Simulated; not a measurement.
**AlSiH₃ (triplet): PBE, r2SCAN, PBE0 over a scan of the distance Al1–H4 along a hydrogen transfer, cc-pVDZ**

Aim: run AlSiH₃ (triplet) with these functionals over a scan of the distance Al1–H4 along a hydrogen transfer, and hold them against the top wave-function level at the same points.

The runs use an electronic-structure code, Gaussian basis; cc-pVDZ, all electrons in the functionals.

The runs, in order: PBE, r2SCAN, PBE0, at 1.475 Å; 1.586 Å; 1.654 Å; 1.722 Å; 1.791 Å; 1.859 Å; 1.927 Å; 1.996 Å; 2.064 Å.

15 further runs of the same task are left out: 9 for a known fault of the program, 1 for a mislabelled method, 5 that didn't finish.

## 1. What is computed

The geometry derives from fragments relaxed apart (PBE0/def2-TZVP) and kept rigid, so it is no stationary point. A hydrogen atom is moved between rigid fragments.

5 atoms, charge 0, spin multiplicity 3.

Atoms are counted from 1 here; the program's logs count them from 0.

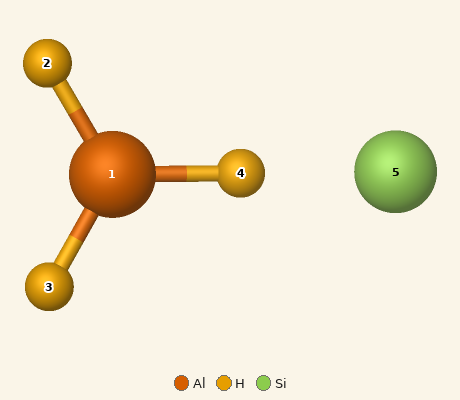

The geometry (aluminium orange, hydrogen amber, silicon green); atoms are numbered from 1 in the order of the file.

No dispersion term is added.

The geometry shown and the zero of energy belong to the point 1.586 Å. The yardstick, UCCSDT(Q), and other wave-function levels (R restricted, U unrestricted, valence and pair active spaces) come from earlier runs.

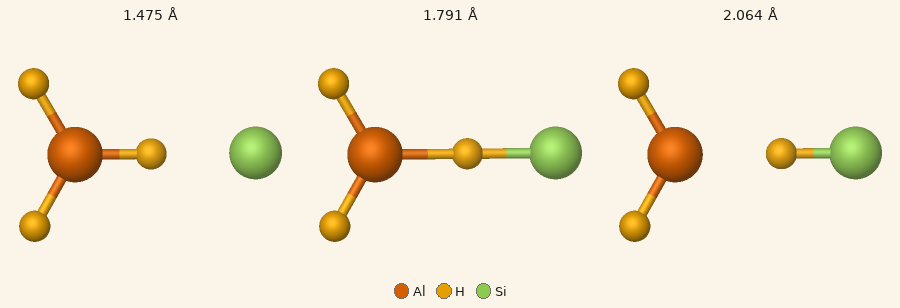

Three points of the scan; sticks are drawn by distance.

## 2. PBE, 1.475 Å

in.yaml reads:

```yaml
crystal:
  periodic: [false, false, false]
  atoms:
    - {symbol: Al, position_ang: [-1.692174, 0.000000, 0.000000]}
    - {symbol: H, position_ang: [-2.485098, 1.373384, 0.000000]}
    - {symbol: H, position_ang: [-2.485098, -1.373384, 0.000000]}
    - {symbol: H, position_ang: [-0.217174, 0.000000, 0.000000]}
    - {symbol: Si, position_ang: [1.811826, 0.000000, 0.000000]}
basis:
  gaussian: {orbitals: cc-pVDZ}
magnetization: {spin_polarized: true, initial_magnetization: 2}
hamiltonian: {xc: {name: PBE}}
output: {orbitals: {seedname: orbitals}}
```

The run is started by

```
dft run in.yaml --threads 1 --pin off --events-out ev --progress --plain --max-ram 2393MiB
```

The log of the run, shortened:

```text
Functional definition: PBE
  name "PBE"
  cite "Perdew, Burke & Ernzerhof, Phys. Rev. Lett. 77, 3865 (1996) doi:10.1103/PhysRevLett.77.3865"
  parent pbe
[...]
665 factors; their error is unknown
[...]
mean field -14511.12921983 eV, -533.2741628321 hartree, gradient 5.9e-5 eV, S^2 2.005081; 9 other end points of the search recorded, 0 dependent functions left out
reference -14511.12926011 eV, -533.2741643124 hartree; 16, 14 occupied and 35, 37 virtual orbitals, 665 factors
Total energy: -14511.12926011 eV, -533.2741643124 hartree
```

Run time: 6 s. Hardware: 1 thread of Arm Neoverse V1, shared host.

From the report: ⟨S²⟩ of the determinant 2.005 (pure triplet: 2.00).

## 3. PBE, 1.586 Å

in.yaml reads:

```yaml
crystal:
  periodic: [false, false, false]
  atoms:
    - {symbol: Al, position_ang: [-1.694098, 0.000000, 0.000000]}
    - {symbol: H, position_ang: [-2.487021, 1.373384, 0.000000]}
    - {symbol: H, position_ang: [-2.487021, -1.373384, 0.000000]}
    - {symbol: H, position_ang: [-0.108250, 0.000000, 0.000000]}
    - {symbol: Si, position_ang: [1.809902, 0.000000, 0.000000]}
basis:
  gaussian: {orbitals: cc-pVDZ}
magnetization: {spin_polarized: true, initial_magnetization: 2}
hamiltonian: {xc: {name: PBE}}
output: {orbitals: {seedname: orbitals}}
```

The command is unchanged.

The log of the run, shortened:

```text
Functional definition: PBE
  name "PBE"
  cite "Perdew, Burke & Ernzerhof, Phys. Rev. Lett. 77, 3865 (1996) doi:10.1103/PhysRevLett.77.3865"
  parent pbe
[...]
665 factors; their error is unknown
[...]
mean field -14511.35256262 eV, -533.2823705284 hartree, gradient 3.9e-6 eV, S^2 2.005335; 8 other end points of the search recorded, 0 dependent functions left out
reference -14511.35260280 eV, -533.2823720047 hartree; 16, 14 occupied and 35, 37 virtual orbitals, 665 factors
Total energy: -14511.35260280 eV, -533.2823720047 hartree
```

Wall time 7 s (1 thread of Arm Neoverse V1, shared host).

From the report: ⟨S²⟩ of the determinant 2.005 (pure triplet: 2.00).

## 4. PBE, 1.654 Å

in.yaml reads:

```yaml
crystal:
  periodic: [false, false, false]
  atoms:
    - {symbol: Al, position_ang: [-1.695280, 0.000000, 0.000000]}
    - {symbol: H, position_ang: [-2.488204, 1.373384, 0.000000]}
    - {symbol: H, position_ang: [-2.488204, -1.373384, 0.000000]}
    - {symbol: H, position_ang: [-0.041280, 0.000000, 0.000000]}
    - {symbol: Si, position_ang: [1.808720, 0.000000, 0.000000]}
basis:
  gaussian: {orbitals: cc-pVDZ}
magnetization: {spin_polarized: true, initial_magnetization: 2}
hamiltonian: {xc: {name: PBE}}
output: {orbitals: {seedname: orbitals}}
```

The command is unchanged.

The log of the run, shortened:

```text
Functional definition: PBE
  name "PBE"
  cite "Perdew, Burke & Ernzerhof, Phys. Rev. Lett. 77, 3865 (1996) doi:10.1103/PhysRevLett.77.3865"
  parent pbe
[...]
665 factors; their error is unknown
[...]
mean field -14511.40440194 eV, -533.2842755880 hartree, gradient 2.6e-5 eV, S^2 2.005485; 8 other end points of the search recorded, 0 dependent functions left out
reference -14511.40444196 eV, -533.2842770590 hartree; 16, 14 occupied and 35, 37 virtual orbitals, 665 factors
Total energy: -14511.40444196 eV, -533.2842770590 hartree
```

Run time: 6.5 s. Hardware: 1 thread of Arm Neoverse V1, shared host.

From the report: ⟨S²⟩ of the determinant 2.005 (pure triplet: 2.00).

From 1.586 Å: -1.2 kcal/mol.

## 5. PBE, 1.722 Å

in.yaml reads:

```yaml
crystal:
  periodic: [false, false, false]
  atoms:
    - {symbol: Al, position_ang: [-1.696460, 0.000000, 0.000000]}
    - {symbol: H, position_ang: [-2.489384, 1.373384, 0.000000]}
    - {symbol: H, position_ang: [-2.489384, -1.373384, 0.000000]}
    - {symbol: H, position_ang: [0.025540, 0.000000, 0.000000]}
    - {symbol: Si, position_ang: [1.807540, 0.000000, 0.000000]}
basis:
  gaussian: {orbitals: cc-pVDZ}
magnetization: {spin_polarized: true, initial_magnetization: 2}
hamiltonian: {xc: {name: PBE}}
output: {orbitals: {seedname: orbitals}}
```

Same command.

The log of the run, shortened:

```text
Functional definition: PBE
  name "PBE"
  cite "Perdew, Burke & Ernzerhof, Phys. Rev. Lett. 77, 3865 (1996) doi:10.1103/PhysRevLett.77.3865"
  parent pbe
[...]
665 factors; their error is unknown
[...]
mean field -14511.40469343 eV, -533.2842863003 hartree, gradient 8.0e-5 eV, S^2 2.005630; 10 other end points of the search recorded, 0 dependent functions left out
reference -14511.40473330 eV, -533.2842877655 hartree; 16, 14 occupied and 35, 37 virtual orbitals, 665 factors
Total energy: -14511.40473330 eV, -533.2842877655 hartree
```

Run time: 8.5 s. Hardware: 1 thread of Arm Neoverse V1, shared host.

From the report: ⟨S²⟩ of the determinant 2.006 (pure triplet: 2.00).

From 1.586 Å: -1.2 kcal/mol.

## 6. PBE, 1.791 Å

in.yaml reads:

```yaml
crystal:
  periodic: [false, false, false]
  atoms:
    - {symbol: Al, position_ang: [-1.697657, 0.000000, 0.000000]}
    - {symbol: H, position_ang: [-2.490581, 1.373384, 0.000000]}
    - {symbol: H, position_ang: [-2.490581, -1.373384, 0.000000]}
    - {symbol: H, position_ang: [0.093343, 0.000000, 0.000000]}
    - {symbol: Si, position_ang: [1.806343, 0.000000, 0.000000]}
basis:
  gaussian: {orbitals: cc-pVDZ}
magnetization: {spin_polarized: true, initial_magnetization: 2}
hamiltonian: {xc: {name: PBE}}
output: {orbitals: {seedname: orbitals}}
```

The command is unchanged.

The log of the run, shortened:

```text
Functional definition: PBE
  name "PBE"
  cite "Perdew, Burke & Ernzerhof, Phys. Rev. Lett. 77, 3865 (1996) doi:10.1103/PhysRevLett.77.3865"
  parent pbe
[...]
665 factors; their error is unknown
[...]
mean field -14511.35832138 eV, -533.2825821589 hartree, gradient 2.9e-5 eV, S^2 2.005771; 10 other end points of the search recorded, 0 dependent functions left out
reference -14511.35836112 eV, -533.2825836191 hartree; 16, 14 occupied and 35, 37 virtual orbitals, 665 factors
Total energy: -14511.35836112 eV, -533.2825836191 hartree
```

Wall time 9 s (1 thread of Arm Neoverse V1, shared host).

From the report: ⟨S²⟩ of the determinant 2.006 (pure triplet: 2.00).

From 1.586 Å: -0.1 kcal/mol.

## 7. PBE, 1.859 Å

in.yaml reads:

```yaml
crystal:
  periodic: [false, false, false]
  atoms:
    - {symbol: Al, position_ang: [-1.698837, 0.000000, 0.000000]}
    - {symbol: H, position_ang: [-2.491761, 1.373384, 0.000000]}
    - {symbol: H, position_ang: [-2.491761, -1.373384, 0.000000]}
    - {symbol: H, position_ang: [0.160163, 0.000000, 0.000000]}
    - {symbol: Si, position_ang: [1.805163, 0.000000, 0.000000]}
basis:
  gaussian: {orbitals: cc-pVDZ}
magnetization: {spin_polarized: true, initial_magnetization: 2}
hamiltonian: {xc: {name: PBE}}
output: {orbitals: {seedname: orbitals}}
```

The command is unchanged.

The log of the run, shortened:

```text
Functional definition: PBE
  name "PBE"
  cite "Perdew, Burke & Ernzerhof, Phys. Rev. Lett. 77, 3865 (1996) doi:10.1103/PhysRevLett.77.3865"
  parent pbe
[...]
665 factors; their error is unknown
[...]
mean field -14511.26773835 eV, -533.2792532938 hartree, gradient 4.2e-5 eV, S^2 2.005910; 12 other end points of the search recorded, 0 dependent functions left out
reference -14511.26777800 eV, -533.2792547508 hartree; 16, 14 occupied and 35, 37 virtual orbitals, 665 factors
Total energy: -14511.26777800 eV, -533.2792547508 hartree
```

Run time: 9.5 s. Hardware: 1 thread of Arm Neoverse V1, shared host.

From the report: ⟨S²⟩ of the determinant 2.006 (pure triplet: 2.00).

From 1.586 Å: +2.0 kcal/mol.

## 8. PBE, 1.927 Å

in.yaml reads:

```yaml
crystal:
  periodic: [false, false, false]
  atoms:
    - {symbol: Al, position_ang: [-1.700017, 0.000000, 0.000000]}
    - {symbol: H, position_ang: [-2.492941, 1.373384, 0.000000]}
    - {symbol: H, position_ang: [-2.492941, -1.373384, 0.000000]}
    - {symbol: H, position_ang: [0.226983, 0.000000, 0.000000]}
    - {symbol: Si, position_ang: [1.803983, 0.000000, 0.000000]}
basis:
  gaussian: {orbitals: cc-pVDZ}
magnetization: {spin_polarized: true, initial_magnetization: 2}
hamiltonian: {xc: {name: PBE}}
output: {orbitals: {seedname: orbitals}}
```

Same command.

The log of the run, shortened:

```text
Functional definition: PBE
  name "PBE"
  cite "Perdew, Burke & Ernzerhof, Phys. Rev. Lett. 77, 3865 (1996) doi:10.1103/PhysRevLett.77.3865"
  parent pbe
[...]
665 factors; their error is unknown
[...]
mean field -14511.12888379 eV, -533.2741504828 hartree, gradient 2.8e-5 eV, S^2 2.006051; 12 other end points of the search recorded, 0 dependent functions left out
reference -14511.12892339 eV, -533.2741519382 hartree; 16, 14 occupied and 35, 37 virtual orbitals, 665 factors
Total energy: -14511.12892339 eV, -533.2741519382 hartree
```

Wall time 9.5 s (1 thread of Arm Neoverse V1, shared host).

From the report: ⟨S²⟩ of the determinant 2.006 (pure triplet: 2.00).

From 1.586 Å: +5.2 kcal/mol.

## 9. PBE, 1.996 Å

in.yaml reads:

```yaml
crystal:
  periodic: [false, false, false]
  atoms:
    - {symbol: Al, position_ang: [-1.701214, 0.000000, 0.000000]}
    - {symbol: H, position_ang: [-2.494138, 1.373384, 0.000000]}
    - {symbol: H, position_ang: [-2.494138, -1.373384, 0.000000]}
    - {symbol: H, position_ang: [0.294786, 0.000000, 0.000000]}
    - {symbol: Si, position_ang: [1.802786, 0.000000, 0.000000]}
basis:
  gaussian: {orbitals: cc-pVDZ}
magnetization: {spin_polarized: true, initial_magnetization: 2}
hamiltonian: {xc: {name: PBE}}
output: {orbitals: {seedname: orbitals}}
```

Launched as before.

The log of the run, shortened:

```text
Functional definition: PBE
  name "PBE"
  cite "Perdew, Burke & Ernzerhof, Phys. Rev. Lett. 77, 3865 (1996) doi:10.1103/PhysRevLett.77.3865"
  parent pbe
[...]
665 factors; their error is unknown
[...]
mean field -14510.92942860 eV, -533.2668206399 hartree, gradient 6.0e-6 eV, S^2 2.006205; 11 other end points of the search recorded, 0 dependent functions left out
reference -14510.92946820 eV, -533.2668220949 hartree; 16, 14 occupied and 35, 37 virtual orbitals, 665 factors
Total energy: -14510.92946820 eV, -533.2668220949 hartree
```

Wall time 9.5 s (1 thread of Arm Neoverse V1, shared host).

From the report: ⟨S²⟩ of the determinant 2.006 (pure triplet: 2.00).

From 1.586 Å: +9.8 kcal/mol.

## 10. PBE, 2.064 Å

in.yaml reads:

```yaml
crystal:
  periodic: [false, false, false]
  atoms:
    - {symbol: Al, position_ang: [-1.702394, 0.000000, 0.000000]}
    - {symbol: H, position_ang: [-2.495318, 1.373384, 0.000000]}
    - {symbol: H, position_ang: [-2.495318, -1.373384, 0.000000]}
    - {symbol: H, position_ang: [0.361606, 0.000000, 0.000000]}
    - {symbol: Si, position_ang: [1.801606, 0.000000, 0.000000]}
basis:
  gaussian: {orbitals: cc-pVDZ}
magnetization: {spin_polarized: true, initial_magnetization: 2}
hamiltonian: {xc: {name: PBE}}
output: {orbitals: {seedname: orbitals}}
```

Same command.

The log of the run, shortened:

```text
Functional definition: PBE
  name "PBE"
  cite "Perdew, Burke & Ernzerhof, Phys. Rev. Lett. 77, 3865 (1996) doi:10.1103/PhysRevLett.77.3865"
  parent pbe
[...]
665 factors; their error is unknown
[...]
mean field -14510.66010215 eV, -533.2569230753 hartree, gradient 5.8e-6 eV, S^2 2.006376; 13 other end points of the search recorded, 0 dependent functions left out
reference -14510.66014174 eV, -533.2569245304 hartree; 16, 14 occupied and 35, 37 virtual orbitals, 665 factors
Total energy: -14510.66014174 eV, -533.2569245304 hartree
```

It took 10 s on 1 thread of Arm Neoverse V1, shared host.

From the report: ⟨S²⟩ of the determinant 2.006 (pure triplet: 2.00).

From 1.586 Å: +16.0 kcal/mol.

## 11. r2SCAN, 1.475 Å

in.yaml reads:

```yaml
crystal:
  periodic: [false, false, false]
  atoms:
    - {symbol: Al, position_ang: [-1.692174, 0.000000, 0.000000]}
    - {symbol: H, position_ang: [-2.485098, 1.373384, 0.000000]}
    - {symbol: H, position_ang: [-2.485098, -1.373384, 0.000000]}
    - {symbol: H, position_ang: [-0.217174, 0.000000, 0.000000]}
    - {symbol: Si, position_ang: [1.811826, 0.000000, 0.000000]}
basis:
  gaussian: {orbitals: cc-pVDZ}
magnetization: {spin_polarized: true, initial_magnetization: 2}
hamiltonian: {xc: {name: r2SCAN}}
output: {forces: true}
```

Launched as before.

The log of the run:

```text
Functional definition: r2SCAN
  name "r2SCAN"
  cite "Furness, Kaplan, Ning, Perdew & Sun, J. Phys. Chem. Lett. 11, 8208 (2020) doi:10.1021/acs.jpclett.0c02405"
  cite "Furness, Kaplan, Ning, Perdew & Sun, J. Phys. Chem. Lett. 11, 9248 (2020) doi:10.1021/acs.jpclett.0c03077"
  parent r2scan
  parameter k0 = 0.174
  parameter k1 = 0.065
  parameter a1 = 4.9479
  exchange = r2scan_x(k0 = k0, k1 = k1, a1 = a1)
  correlation = r2scan_c
665 factors; their error is unknown
mean field evaluation 1: about -14516.8584 eV, gradient 8.3e0 eV
mean field evaluation 2: about -14517.1728 eV, gradient 5.7e0 eV
mean field evaluation 4: about -14517.5954 eV, gradient 4.7e-1 eV
mean field evaluation 8: about -14517.5707 eV, gradient 4.5e-2 eV
mean field evaluation 16: about -14517.5708 eV, gradient 1.9e-5 eV
mean field evaluation 32: about -14515.9100 eV, gradient 3.5e0 eV
mean field evaluation 64: about -14515.0937 eV, gradient 1.3e-1 eV
mean field -14517.57078640 eV, -533.5108860371 hartree, gradient 2.0e-5 eV, S^2 2.011171; 8 other end points of the search recorded, 0 dependent functions left out
the calculation of the forces begins
reference -14517.57080146 eV, -533.5108865907 hartree; 16, 14 occupied and 35, 37 virtual orbitals, 665 factors
Total energy: -14517.57080146 eV, -533.5108865907 hartree
Atom 0 at    -1.692174     0.000000     0.000000 Å, force    -2.288542    -0.000000    -0.000000 eV/Å
Atom 1 at    -2.485098     1.373384     0.000000 Å, force     0.118736     0.085223     0.000000 eV/Å
Atom 2 at    -2.485098    -1.373384     0.000000 Å, force     0.118736    -0.085223     0.000000 eV/Å
Atom 3 at    -0.217174     0.000000     0.000000 Å, force     2.786228     0.000000    -0.000000 eV/Å
Atom 4 at     1.811826     0.000000     0.000000 Å, force    -0.735159    -0.000000     0.000000 eV/Å
Dipole moment:    -0.358595     0.000000    -0.000000 e Å
```

It took 15 s on 1 thread of Arm Neoverse V1, shared host.

From the report: ⟨S²⟩ of the determinant 2.011 (pure triplet: 2.00).

## 12. r2SCAN, 1.586 Å

in.yaml reads:

```yaml
crystal:
  periodic: [false, false, false]
  atoms:
    - {symbol: Al, position_ang: [-1.694098, 0.000000, 0.000000]}
    - {symbol: H, position_ang: [-2.487021, 1.373384, 0.000000]}
    - {symbol: H, position_ang: [-2.487021, -1.373384, 0.000000]}
    - {symbol: H, position_ang: [-0.108250, 0.000000, 0.000000]}
    - {symbol: Si, position_ang: [1.809902, 0.000000, 0.000000]}
basis:
  gaussian: {orbitals: cc-pVDZ}
magnetization: {spin_polarized: true, initial_magnetization: 2}
hamiltonian: {xc: {name: r2SCAN}}
output: {forces: true}
```

Launched as before.

The log of the run:

```text
Functional definition: r2SCAN
  name "r2SCAN"
  cite "Furness, Kaplan, Ning, Perdew & Sun, J. Phys. Chem. Lett. 11, 8208 (2020) doi:10.1021/acs.jpclett.0c02405"
  cite "Furness, Kaplan, Ning, Perdew & Sun, J. Phys. Chem. Lett. 11, 9248 (2020) doi:10.1021/acs.jpclett.0c03077"
  parent r2scan
  parameter k0 = 0.174
  parameter k1 = 0.065
  parameter a1 = 4.9479
  exchange = r2scan_x(k0 = k0, k1 = k1, a1 = a1)
  correlation = r2scan_c
665 factors; their error is unknown
mean field evaluation 1: about -14517.1564 eV, gradient 8.0e0 eV
mean field evaluation 2: about -14517.5697 eV, gradient 4.3e0 eV
mean field evaluation 4: about -14517.7975 eV, gradient 5.4e-1 eV
mean field evaluation 8: about -14517.7743 eV, gradient 5.8e-2 eV
mean field evaluation 16: about -14517.7744 eV, gradient 2.4e-5 eV
mean field evaluation 32: about -14515.8140 eV, gradient 4.5e0 eV
mean field evaluation 64: about -14515.2767 eV, gradient 3.4e0 eV
mean field -14517.77436086 eV, -533.5183672608 hartree, gradient 2.4e-5 eV, S^2 2.011736; 9 other end points of the search recorded, 0 dependent functions left out
the calculation of the forces begins
reference -14517.77437596 eV, -533.5183678157 hartree; 16, 14 occupied and 35, 37 virtual orbitals, 665 factors
Total energy: -14517.77437596 eV, -533.5183678157 hartree
Atom 0 at    -1.694098     0.000000     0.000000 Å, force    -0.648786     0.000000     0.000000 eV/Å
Atom 1 at    -2.487021     1.373384     0.000000 Å, force     0.170774     0.088653     0.000000 eV/Å
Atom 2 at    -2.487021    -1.373384     0.000000 Å, force     0.170774    -0.088653     0.000000 eV/Å
Atom 3 at    -0.108250     0.000000     0.000000 Å, force     1.000010    -0.000000    -0.000000 eV/Å
Atom 4 at     1.809902     0.000000     0.000000 Å, force    -0.692772     0.000000     0.000000 eV/Å
Dipole moment:    -0.446848    -0.000000     0.000000 e Å
```

Run time: 15 s. Hardware: 1 thread of Arm Neoverse V1, shared host.

From the report: ⟨S²⟩ of the determinant 2.012 (pure triplet: 2.00).

## 13. r2SCAN, 1.654 Å

in.yaml reads:

```yaml
crystal:
  periodic: [false, false, false]
  atoms:
    - {symbol: Al, position_ang: [-1.695280, 0.000000, 0.000000]}
    - {symbol: H, position_ang: [-2.488204, 1.373384, 0.000000]}
    - {symbol: H, position_ang: [-2.488204, -1.373384, 0.000000]}
    - {symbol: H, position_ang: [-0.041280, 0.000000, 0.000000]}
    - {symbol: Si, position_ang: [1.808720, 0.000000, 0.000000]}
basis:
  gaussian: {orbitals: cc-pVDZ}
magnetization: {spin_polarized: true, initial_magnetization: 2}
hamiltonian: {xc: {name: r2SCAN}}
```

The command is unchanged.

The log of the run, shortened:

```text
Functional definition: r2SCAN
  name "r2SCAN"
  cite "Furness, Kaplan, Ning, Perdew & Sun, J. Phys. Chem. Lett. 11, 8208 (2020) doi:10.1021/acs.jpclett.0c02405"
  cite "Furness, Kaplan, Ning, Perdew & Sun, J. Phys. Chem. Lett. 11, 9248 (2020) doi:10.1021/acs.jpclett.0c03077"
  parent r2scan
[...]
665 factors; their error is unknown
[...]
mean field -14517.81362857 eV, -533.5198103225 hartree, gradient 2.0e-5 eV, S^2 2.011974; 9 other end points of the search recorded, 0 dependent functions left out
reference -14517.81364369 eV, -533.5198108782 hartree; 16, 14 occupied and 35, 37 virtual orbitals, 665 factors
Total energy: -14517.81364369 eV, -533.5198108782 hartree
```

It took 17 s on 1 thread of Arm Neoverse V1, shared host.

From the report: ⟨S²⟩ of the determinant 2.012 (pure triplet: 2.00).

From 1.586 Å: -0.9 kcal/mol.

## 14. r2SCAN, 1.722 Å

in.yaml reads:

```yaml
crystal:
  periodic: [false, false, false]
  atoms:
    - {symbol: Al, position_ang: [-1.696460, 0.000000, 0.000000]}
    - {symbol: H, position_ang: [-2.489384, 1.373384, 0.000000]}
    - {symbol: H, position_ang: [-2.489384, -1.373384, 0.000000]}
    - {symbol: H, position_ang: [0.025540, 0.000000, 0.000000]}
    - {symbol: Si, position_ang: [1.807540, 0.000000, 0.000000]}
basis:
  gaussian: {orbitals: cc-pVDZ}
magnetization: {spin_polarized: true, initial_magnetization: 2}
hamiltonian: {xc: {name: r2SCAN}}
output: {forces: true}
```

Launched as before.

The log of the run:

```text
Functional definition: r2SCAN
  name "r2SCAN"
  cite "Furness, Kaplan, Ning, Perdew & Sun, J. Phys. Chem. Lett. 11, 8208 (2020) doi:10.1021/acs.jpclett.0c02405"
  cite "Furness, Kaplan, Ning, Perdew & Sun, J. Phys. Chem. Lett. 11, 9248 (2020) doi:10.1021/acs.jpclett.0c03077"
  parent r2scan
  parameter k0 = 0.174
  parameter k1 = 0.065
  parameter a1 = 4.9479
  exchange = r2scan_x(k0 = k0, k1 = k1, a1 = a1)
  correlation = r2scan_c
665 factors; their error is unknown
mean field evaluation 1: about -14517.1881 eV, gradient 8.2e0 eV
mean field evaluation 2: about -14517.6599 eV, gradient 4.2e0 eV
mean field evaluation 4: about -14517.8215 eV, gradient 6.4e-1 eV
mean field evaluation 8: about -14517.8016 eV, gradient 2.3e-2 eV
mean field evaluation 16: about -14517.8016 eV, gradient 1.9e-5 eV
mean field evaluation 32: about -14517.2061 eV, gradient 1.7e0 eV
mean field evaluation 64: about -14515.8823 eV, gradient 8.0e-1 eV
mean field -14517.80159314 eV, -533.5193680287 hartree, gradient 1.9e-5 eV, S^2 2.012132; 12 other end points of the search recorded, 0 dependent functions left out
the calculation of the forces begins
reference -14517.80160828 eV, -533.5193685851 hartree; 16, 14 occupied and 35, 37 virtual orbitals, 665 factors
Total energy: -14517.80160828 eV, -533.5193685851 hartree
Atom 0 at    -1.696460     0.000000     0.000000 Å, force     0.510930    -0.000000    -0.000000 eV/Å
Atom 1 at    -2.489384     1.373384     0.000000 Å, force     0.233501     0.100120     0.000000 eV/Å
Atom 2 at    -2.489384    -1.373384     0.000000 Å, force     0.233501    -0.100120     0.000000 eV/Å
Atom 3 at     0.025540     0.000000     0.000000 Å, force    -0.517457    -0.000000    -0.000000 eV/Å
Atom 4 at     1.807540     0.000000     0.000000 Å, force    -0.460475    -0.000000     0.000000 eV/Å
Dipole moment:    -0.547863    -0.000000    -0.000000 e Å
```

It took 21 s on 1 thread of Arm Neoverse V1, shared host.

From the report: ⟨S²⟩ of the determinant 2.012 (pure triplet: 2.00).

From 1.586 Å: -0.6 kcal/mol.

(Part 1 of 3 ends here.)
